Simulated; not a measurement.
# Angle-resolved view of monolayer CeBrO, part 4 of 5

Aim: the bands that angle-resolved photoemission would see on monolayer CeBrO, and the vacuum level.

DFT, PBEsol+U, plane-wave PAW, default files, scalar-relativistic (the session's first sound run).

So far, gap on the k-mesh (eV): step 2 (the crystal that the slab is cut from) 2.15.

In doubt: a part-filled 4f shell, where there is one, can sit in one of many states, so energies may not be the lowest and differences between runs may mislead; derivatives with an open 4f shell can jump between states, which bears on forces and vibrations.

## 4. Layer-resolved bands, DOS and potential (continued)

Window up to 4.1 eV. Shell moments, by row:

| element | shell | occupied states an atom | centre of occupied part (eV) | rms width of occupied part (eV) | centre up to the window's top (eV) | rms width up to the window's top (eV) |
| --- | --- | --- | --- | --- | --- | --- |
| Br | 4s | 1.82 | -13.62 | 1.833 | -13.59 | 1.97 |
| Br | 4p | 5.312 | -2.228 | 1.426 | -2.143 | 1.577 |
| Ce | 6s | 0.408 | -9.449 | 6.739 | -8.025 | 7.524 |
| Ce | 5p | 5.77 | -15.88 | 1.31 | -15.88 | 1.31 |
| Ce | 6p* | 0.2528 | -2.496 | 0.805 | -0.846 | 2.771 |
| Ce | 5d | 1.761 | -5.761 | 5.407 | -1.859 | 6.135 |
| Ce | 4f | 1.143 | -1.1 | 1.883 | 0.6335 | 2.776 |
| O | 2s | 1.692 | -16.69 | 2.566 | -16.47 | 3.29 |
| O | 2p | 4.837 | -3.172 | 2.411 | -2.972 | 2.621 |

The spectra weight each projected shell by its atomic cross section (Dirac–Hartree–Slater) and angular factor, for unpolarised light with the analyser at 45° from the beam. Broadening, on top of any smearing of the DOS itself: a Gaussian of 0.1 eV and a Lorentzian of 0.1 eV plus 0.08 times the binding energy (full widths), Fermi edge at 20 K. Each atom is damped by exp[−depth/(λ cos θ)], θ = 0° from the normal, λ from the universal curve. Curves are cut 10 eV under the photon energy, above any shell that the free atom's threshold puts out of reach, or at the lower edge of the window: 11.2 eV at 21.2 eV, 20.8 eV at 40.8 eV, 20.8 eV at 1486.7 eV and 20.8 eV at 5950 eV. A star in tables and legends marks shells that hold the states left over by the projection (0.2 % of the filled ones), a stand-in for orbitals that the files don't project on. Dipole terms alone, which is rough above 3 keV; no background, satellites or final-state effects.

Share of each shell in the spectrum's area (%), by photon energy:

| shell | 21.2 eV | 40.8 eV | 1486.7 eV | 5950 eV |
| --- | --- | --- | --- | --- |
| Br 4s | 0.0 | 0.9 | 10.5 | 15.4 |
| Br 4p | 45.8 | 8.9 | 23.0 | 16.3 |
| Ce 5p | 0.0 | 21.8 | 44.4 | 60.5 |
| Ce 5d | 15.2 | 6.1 | 6.1 | 2.9 |
| Ce 4f | 0.6 | 7.6 | 6.6 | 0.6 |
| O 2s | 0.0 | 3.9 | 7.2 | 3.4 |
| O 2p | 38.3 | 50.7 | 1.7 | 0.2 |

Cross sections used, in Mb an electron:

| shell | 21.2 eV | 40.8 eV | 1486.7 eV | 5950 eV |
| --- | --- | --- | --- | --- |
| Br 4s | - | 0.062 | 0.0013 | 7.8e-5 |
| Br 4p | 3.2 | 0.20 | 8.7e-4 | 2.4e-5 |
| Ce 5p | - | 0.61 | 0.0016 | 9.1e-5 |
| Ce 5d | 3.6 | 0.52 | 6.8e-4 | 1.3e-5 |
| Ce 4f | 0.19 | 0.89 | 0.0011 | 4.0e-6 |
| O 2s | - | 0.40 | 9.4e-4 | 1.8e-5 |
| O 2p | 2.7 | 1.6 | 6.3e-5 | 3.1e-7 |

Regions along c: top from 12.7 to 18.4 Å, middle from 9.3 to 12.7 Å. The top region's edge passes close to a layer, so the weights are only a guide.

The largest force component on a free atom is 0.075 eV/Å. The relaxation held a dispersion term that this run leaves out, so the two needn't agree; the term doesn't enter the levels.

## 5. With spin–orbit coupling

This step: DFT, PBEsol+U, plane-wave PAW, default files, with spin-orbit coupling.

Spin–orbit coupling splits and shifts levels of heavy atoms, so the bands are solved again with spinors.

The input, input.yaml:

```yaml
crystal:
  lattice:
    - [3.9954881208, -3.0e-10, 0.0]
    - [-1.9977440602, 3.4601942133, 0.0]
    - [0.0, 0.0, 21.9100597338]
  atoms:
    - { symbol: Br, position: [0.3333333333, 0.6666666667, 0.6577560695] }
    - { symbol: Ce, position: [0.0, 0.0, 0.5682288122], spin: 1.0, spin_axis: [0, 0, 1] }
    - { symbol: O, position: [0.6666666667, 0.3333333333, 0.5400522679] }
    - { symbol: O, position: [0.0, 0.0, 0.4599477321] }
    - { symbol: Ce, position: [0.6666666667, 0.3333333333, 0.4317711878], spin: 1.0, spin_axis: [0, 0, 1] }
    - { symbol: Br, position: [0.3333333333, 0.6666666667, 0.3422439305] }
magnetization:
  noncollinear: true
  spin_orbit: true
kpoints:
  mp_grid: { grid: [12, 12, 1] }
  band_path:
    path:
      - [0.3333333333333, 0.3333333333333, 0.0]
      - [0.0, 0.0, 0.0]
      - [0.5, 0.0, 0.0]
      - [0.3333333333333, 0.3333333333333, 0.0]
    npoints: 20
scf:
  occupations: { method: fermi_dirac, width: 0.05 }
  n_extra_bands: 18
hamiltonian:
  xc: pbesol
  pseudopotentials: { kind: paw_fr }
  hubbard: [{ species: Ce, l: f, u_eff: 5 }]
output:
  forces: true
  write_potential: true
  volumetric_format: []
  fatbands: true
```

Launch:

```
$ dft run input.yaml --threads 4 --pin off --max-ram 12288MiB --backend cpu --events-out ev --progress --plain --runs-dir out
```

Numbers of over 12 decimals in the logs are rounded to 6 here.

The log of the run:

```text
[...]
Crystal: 6 atoms, lattice volume = 302.910 Å³
Basis set: ecut = 420 eV, 5977 PW (Γ), exchange–correlation on 54×54×300 points (8 copies of the dense FFT grid, shifted against one another)
Bands: 68, of which v1, the nominal top of the filled ones, is band 50 counted from 1 (49 counted from 0)
Symmetry: 6 space group operations + 6 with time reversal
[...]
k-points: 19 of 144 (time reversal used)
Projection manifold: j_resolved (fully-relativistic pseudo-atomic orbitals)
[...]
Starting moments: Σ|m| = 2 μB on 2 of 6 sites
[...]
SCF iter   1: F=—  HF=-19589.920807 eV  |F-HF|=—  |Δ(HF+E_count)|=         —  Δρ=9.05e-2  dr2=3.38e1  dr2_m=3.94e-1  ethr=3.10e-3  |M|=1.07e-2 ∫|m|=2.60e-1 μB  |m|>n=3.4e-1 m-floor=3.4e-1 τ_xc=1.6e-15 mc-row=3.4e-1  β_m=0.30  ⟨swp⟩=9.8  Hψ=7975  notcnv=0
[...]
spin=Noncollinear: Resta preconditioning applied to the charge; magnetization (m_x, m_y, m_z) channels mix plain (no charge-response kernel on spin).
SCF iter   2: F=—  HF=-19583.940075 eV  |F-HF|=—  |Δ(HF+E_count)|=    5.98e0  Δρ=5.10e-2  dr2=3.55e0  dr2_m=1.81e0  ethr=3.10e-3  |M|=1.91e0 ∫|m|=2.12e0 μB  |m|>n=2.1e-1 m-floor=2.1e-1 τ_xc=1.0e-4 mc-row=2.1e-1 uncertified=62  β_m=1.00  ⟨swp⟩=14.2  Hψ=8406  notcnv=0  defer=30
[...]
SCF iter  53: F=-19586.722796 eV  HF=-19586.722796 eV  |F-HF|=1.68e-8  |Δ(HF+E_count)|=   2.29e-7  Δρ=2.46e-6  dr2=2.21e-8  dr2_m=2.67e-10  ethr=2.59e-12  |M|=6.19e-1 ∫|m|=1.11e0 μB  |m|>n=0.0e0 m-floor=0.0e0 τ_xc=6.1e-3 mc-row=0.0e0  ⟨swp⟩=18.9  Hψ=12213  notcnv=0
SCF 1 converged in 53 iterations: F = -19586.722796 eV  dr2 = 2.21e-8
  Residual-converged pass: ⟨swp⟩=1.3  Hψ=1373  notcnv=0  max |occ|·‖R‖ = 6.8e-9 eV (tolerance 1.0e-8 eV)  dr2=2.21e-8  dr2_m=2.67e-10  dr2_onsite=6.29e-9  max |Δocc| = 7.2e-22
[...]
SCF converged after 53 iterations
Magnetization: |M| = 0.6195 μB,  M = (+0.0000, -0.0000, +0.6195) μB
Absolute magnetization: 2.0658 μB (∫|m|, with the PAW one-centre terms)
  site 0: m = (-0.0000, +0.0000, -0.0017) μB, |m| = 0.0017 μB  (R = 1.25 Å)
  site 1: m = (+0.0000, -0.0000, +0.2843) μB, |m| = 0.2843 μB  (R = 0.98 Å)
  site 2: m = (+0.0000, -0.0000, -0.0048) μB, |m| = 0.0048 μB  (R = 0.98 Å)
  site 3: m = (+0.0000, -0.0000, -0.0048) μB, |m| = 0.0048 μB  (R = 0.98 Å)
  site 4: m = (+0.0000, -0.0000, +0.2843) μB, |m| = 0.2843 μB  (R = 0.98 Å)
  site 5: m = (-0.0000, +0.0000, -0.0017) μB, |m| = 0.0017 μB  (R = 1.25 Å)
Free energy (F): -19586.722796 eV
[...]
Internal energy: -19586.722796 eV  (E = F + TS)
E sigma→0 (E₀):  -19586.722796 eV
Fermi energy:    1.042053 eV
[...]
--- Hubbard shell moments (per corrected site; Tr N, ν in electrons; μ in μ_B) ---
  shell 0: Tr N=1.1374  μ_S=(+0.0000, +0.0000, +0.3061)  μ_L=(-0.0000, +0.0000, -0.6361)  μ=(-0.0000, +0.0000, -0.3301)  ν=0.6614 along (+0.000, +0.000, +1.000)
[...]
--- Forces (eV/Å), atoms counted from 1 ---
  atom   1  Br    -0.00000000     0.00000000     0.06251303
  atom   2  Ce     0.00000000     0.00000000     0.08875460
  atom   3  O     -0.00000000     0.00000000     0.03680292
  atom   4  O      0.00000000    -0.00000000    -0.03680292
  atom   5  Ce    -0.00000000    -0.00000000    -0.08875460
  atom   6  Br     0.00000000     0.00000000    -0.06251303
  max |Σ_I F_I| component: 5.55e-17 eV/Å
--- Band table (eV; the first three rows and the last of 19) ---
  k-point 0: bands = [... 46 lower, -1.0444, -1.0377, -0.8611, -0.2443, 3.0736, 3.2120, 3.7415, 3.8067, ... 14 higher]
  k-point 1: bands = [... 46 lower, -1.1356, -1.0842, -0.8435, -0.2421, 3.1072, 3.2288, 3.6719, 3.7419, ... 14 higher]
  k-point 2: bands = [... 46 lower, -1.2890, -1.1953, -0.8101, -0.2684, 3.1378, 3.2130, 3.6321, 3.7084, ... 14 higher]
  k-point 18: bands = [... 46 lower, -1.7582, -1.6561, -0.5634, -0.5482, 2.2352, 2.3551, 3.8059, 3.9403, ... 14 higher]
Occupation matrices written to <dir>
```

It took 11 min on 4 threads of Arm Neoverse V1, shared host; peak memory 3.8 GiB.

Numbers from this step:

```yaml
free_energy: -19586.7228 eV
fermi_energy: 1.042 eV
magnetization: 0.6195 μB
absolute_magnetization: 2.066 μB
symmetry_operations: 6
gap_on_the_k_mesh: 2.477 eV
gap_on_the_path: 2.477 eV
least_direct_gap_on_the_path: 2.783 eV
valence_top_on_path: 3.00e-4 eV
ionisation_potential_upper_face: 6.536 eV
upper_vacuum_level_less_the_lowest_empty_level_kohn_sham_affinity: 4.058 eV
ionisation_potential_lower_face: 6.536 eV
```

Electronic bands along the path, in eV, zero at the valence-band maximum; v1 is the highest filled band, c1 the lowest empty one:

| point | v4 | v3 | v2 | v1 | c1 | c2 |
| --- | --- | --- | --- | --- | --- | --- |
| K | -1.52 | -1.41 | -0.32 | -0.31 | 2.48 | 2.60 |
| Γ | -0.80 | -0.80 | -0.62 | 0.00 | 3.32 | 3.45 |
| M | -1.38 | -1.36 | -0.42 | -0.27 | 3.04 | 3.11 |
| K | -1.52 | -1.41 | -0.32 | -0.31 | 2.48 | 2.60 |

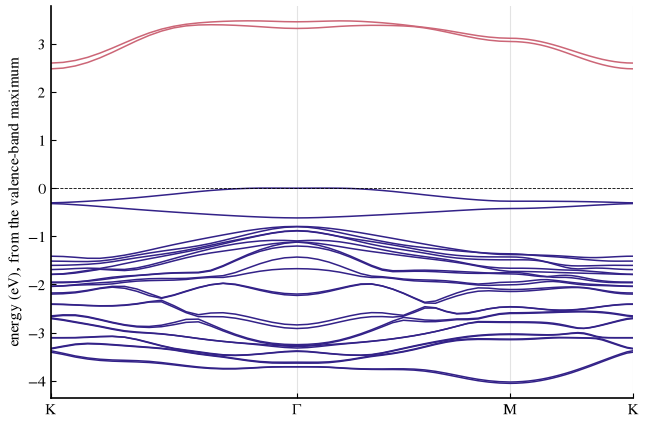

Electronic bands along the path; lines of filled and empty bands in two colours.

Side by side:

| quantity | this run | base run | difference |
| --- | --- | --- | --- |
| ionisation potential, upper face (eV) | 6.5356 | 6.3788 | 0.157 |
| upper vacuum level less the lowest empty level (Kohn–Sham affinity) (eV) | 4.0583 | 4.1025 | -0.0442 |
| gap on the k-mesh (eV) | 2.4773 | 2.2764 | 0.201 |

The two runs differ clearly in the gap on the k-mesh: 2.48 eV against 2.28 eV.

## 6. Core levels by total-energy differences

This step: DFT, PBEsol+U, plane-wave PAW, own files, scalar-relativistic.

System of this step: CeBrO. The cell holds 24 atoms: 8 Br, 8 Ce and 8 O. Its edges and angles: a = 7.991 Å, b = 7.991 Å, c = 21.910 Å, α = 90.0°, β = 90.0°, γ = 120.0°. It derives from CeBrO. How the cell was made: sheets cut from a layered crystal; 1 sheet. Regions: L1, 4 atoms (4 Br); L2, 4 atoms (4 Ce); L3, 4 atoms (4 O); in, 8 atoms (4 O and 4 Ce); rest, 4 atoms (4 Br). Vacuum lies along c.

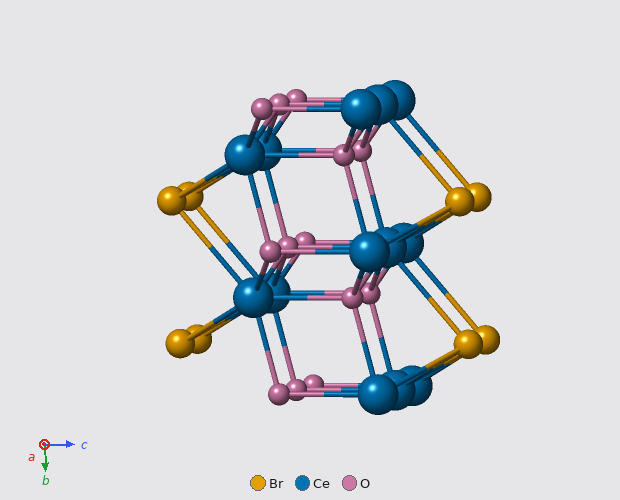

The cell of this step (bromine orange, cerium blue, oxygen pink). Some periodic images of atoms are drawn too.

Core levels are what XPS measures. Each chosen atom gets a core hole in a self-consistent pass of its own, in a cell repeated 2×2×1 to part the hole from its images.

The input, input.yaml:

```yaml
crystal:
  lattice:
    - [7.9909762416, -6.0e-10, 0.0]
    - [-3.9954881203, 6.9203884266, 0.0]
    - [0.0, 0.0, 21.9100597338]
  atoms:
    - { symbol: Br, position: [0.1666666667, 0.3333333333, 0.6577560695] }
    - { symbol: Br, position: [0.1666666667, 0.8333333333, 0.6577560695] }
    - { symbol: Br, position: [0.6666666667, 0.3333333333, 0.6577560695] }
    - { symbol: Br, position: [0.6666666667, 0.8333333333, 0.6577560695] }
    - { symbol: Ce, position: [0.0, 0.0, 0.5682288122], spin: 1.0 }
    - { symbol: Ce, position: [0.0, 0.5, 0.5682288122], spin: 1.0 }
    - { symbol: Ce, position: [0.5, 0.0, 0.5682288122], spin: 1.0 }
    - { symbol: Ce, position: [0.5, 0.5, 0.5682288122], spin: 1.0 }
    - { symbol: O, position: [0.3333333333, 0.1666666667, 0.5400522679] }
    - { symbol: O, position: [0.3333333333, 0.6666666667, 0.5400522679] }
    - { symbol: O, position: [0.8333333333, 0.1666666667, 0.5400522679] }
    - { symbol: O, position: [0.8333333333, 0.6666666667, 0.5400522679] }
    - { symbol: O, position: [0.0, 0.0, 0.4599477321] }
    - { symbol: O, position: [0.0, 0.5, 0.4599477321] }
    - { symbol: O, position: [0.5, 0.0, 0.4599477321] }
    - { symbol: O, position: [0.5, 0.5, 0.4599477321] }
    - { symbol: Ce, position: [0.3333333333, 0.1666666667, 0.4317711878], spin: 1.0 }
    - { symbol: Ce, position: [0.3333333333, 0.6666666667, 0.4317711878], spin: 1.0 }
    - { symbol: Ce, position: [0.8333333333, 0.1666666667, 0.4317711878], spin: 1.0 }
    - { symbol: Ce, position: [0.8333333333, 0.6666666667, 0.4317711878], spin: 1.0 }
    - { symbol: Br, position: [0.1666666667, 0.3333333333, 0.3422439305] }
    - { symbol: Br, position: [0.1666666667, 0.8333333333, 0.3422439305] }
    - { symbol: Br, position: [0.6666666667, 0.3333333333, 0.3422439305] }
    - { symbol: Br, position: [0.6666666667, 0.8333333333, 0.3422439305] }
magnetization:
  spin_polarized: true
kpoints:
  mp_grid: { grid: [6, 6, 1] }
scf:
  occupations: { method: fermi_dirac, width: 0.05 }
  n_extra_bands: 8
hamiltonian:
  xc: pbesol
  pseudopotentials: { kind: paw, source: dft }
  hubbard: [{ species: Ce, l: f, u_eff: 5 }]
output:
  forces: true
  write_potential: true
  volumetric_format: []
  core_levels: { shells: { Br: "3d", O: "1s" }, counted_from: conduction_bottom }
```

The log of the run:

```text
Warning: the band count 148 (scf.n_extra_bands) hosts the net moment |M| = 8.0000 μB (N_el = 280) but caps the reachable moment at 2·n_bands − N_el = 16.0000 μB, below the 173 bands that the automatic rule leaves for it — a moment growing past the seed, or the majority channel's smearing tail, pins there with fewer empty majority states than that count leaves; raise or omit scf.n_extra_bands unless the cap is intended
Br: projections on atomic orbitals take those of the free atom [Ar] 3d10 4s2 4p5, of charge +0.00 (hamiltonian.pseudopotentials.projection_atoms); the dataset's partial waves leave at most 1.3e-7 of an orbital's norm unspanned inside its sphere
Ce: projections on atomic orbitals take those of the free atom [Kr 4d10] 4f1 5s2 5p6 5d1 6s2, of charge +0.00 (hamiltonian.pseudopotentials.projection_atoms); the dataset's partial waves leave at most 1.3e-6 of an orbital's norm unspanned inside its sphere
O: projections on atomic orbitals take those of the free atom [He] 2s2 2p4, of charge +0.00 (hamiltonian.pseudopotentials.projection_atoms); the dataset's partial waves leave at most 3.8e-11 of an orbital's norm unspanned inside its sphere
scf.n_extra_bands = 8 over 140 filled bands (N_el = 280.0): the run solves 148 bands
Engine: dft, aarch64-unknown-linux-gnu
Pseudopotentials: kind: paw
Pseudopotential: Br, paw, valence charge 17, recommended cutoff 680 eV (normal), Br.paw
Pseudopotential: Ce, paw, valence charge 12, recommended cutoff 430 eV (normal), Ce.paw
Pseudopotential: O, paw, valence charge 6, recommended cutoff 930 eV (normal), O.paw
Functional definition: PBEsol
  exchange = pbesol_x
  correlation = pbesol_c
Error: memory limit exceeded: the `energy derivatives` phase needs 13.95 GiB against the run's memory maximum of 12.00 GiB; largest carriers: wavefunctions 2.41 GiB, hubbard atomic tables 1.95 GiB, hubbard raw tables 1.95 GiB, ion tables 1.64 GiB, density mixer 1.38 GiB; this run sums exchange and correlation above basis.xc_grid: 1 (its plan line states the level, which a resume's fixed deck keeps): xc box scratch, w [...]
with nothing else changed it takes a maximum of at least 13.96 GiB, with nothing to spare, and 15.36 GiB leaves up to a tenth: --max-ram 15.36GiB where that set the maximum, else more of the term that did, and with no share typed, where 15.36 GiB is over 0.88 of the host's memory or its container's limit, a share of 0.88 or more that holds the maximum too (--max-ram-frac F), where one does; The budget is ten eleventh [...]
```

Run time: 22 s. Hardware: 4 threads; peak memory 5.2 GiB.

The run ended with an error.

The program's message: “Error: memory limit exceeded: the `energy derivatives` phase needs 13.95 GiB against the run's memory maximum of 12.00 GiB; largest carriers: wavefunctions 2.41 GiB, hubbard atomic tables 1.95 GiB, hu …”

(Continued in part 5 of 5.)

[Logs are printed without paths, hosts, clocks, repeated set-up lines and the standing remarks that a program may print on its own settings, such as how far it seeks lower states.]

[Hosts, paths, dates, database ids (printed as entryN), source tags and the programs' standing remarks are cut or masked in the printed files.]

[Maps of the electrostatic potential energy from the program leave out the sawtooth potential of an applied field or a dipole correction, so their vacuum need not be flat; work functions include it.]
